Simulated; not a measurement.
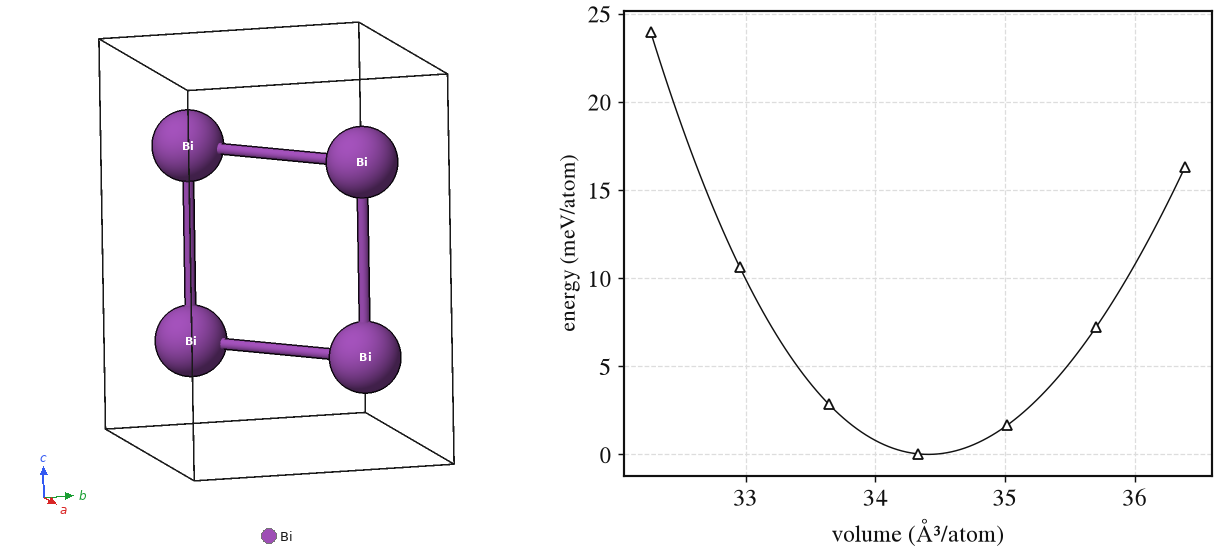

The figure shows the energy against volume for Bi, space group P2_1/m (No. 11). The conventional cell is drawn beside the plot.

The given structure:
```cif
data_structure
_symmetry_space_group_name_H-M 'P 1'
_symmetry_Int_Tables_number 1
_cell_length_a 4.6584
_cell_length_b 4.5264
_cell_length_c 6.5211
_cell_angle_alpha 90.000
_cell_angle_beta 93.041
_cell_angle_gamma 90.000
_cell_volume 137.31
loop_
_atom_site_label
_atom_site_type_symbol
_atom_site_fract_x
_atom_site_fract_y
_atom_site_fract_z
_atom_site_occupancy
Bi1 Bi 0.25137 0.25000 0.74873 1
Bi2 Bi 0.74863 0.75000 0.25127 1
Bi3 Bi 0.24989 0.25000 0.24888 1
Bi4 Bi 0.75011 0.75000 0.75112 1
```

How it was computed, with an electronic-structure code: plane-wave DFT, no spin polarisation; energies at scaled volumes of the given cell, shape and fractions fixed, counted from the fit's minimum, third-order Birch-Murnaghan fit. Level: r2SCAN.

```csv
setting,value
k mesh,6×6×4
occupations,Fermi–Dirac
smearing width,0.05 eV
potentials,built-in PAW
wave cutoff,500 eV
density cutoff,2000 eV
```

This calculation gives: equilibrium volume 34.41 Å³/atom and bulk modulus 51.0 GPa.

Now the level changes from r2SCAN to LDA. The second calculation uses wave cutoff 420.0 eV. Predict the effect.

The equilibrium volume falls from 34.41 to 32.61 Å³/atom (−5.2 %) and the bulk modulus rises from 51.0 to 57.0 GPa (+12 %).

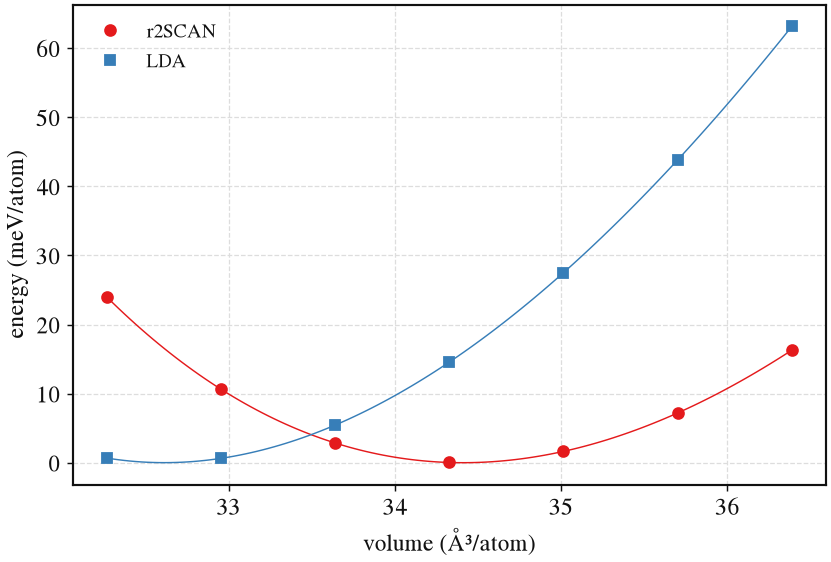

The two results together.

For both, limits of the calculation: spin-orbit coupling left out, heavy elements; shape and atomic fractions are frozen while scaling, which makes layered, chain and framework solids too stiff.

V0 and the bulk modulus come from third-order Birch–Murnaghan fits.

Wall-clock times with 4 atoms in the input: LDA single point (7 runs), 10 to 15 s each; r2SCAN single point (7 runs), 24 to 36 s each; LDA equation of state, 88 s; r2SCAN equation of state, 3.3 min. They ran on 2 threads of Arm Neoverse V1. Each time covers all that its run computed. The hosts were shared, so the times are rough. The program was a development build.
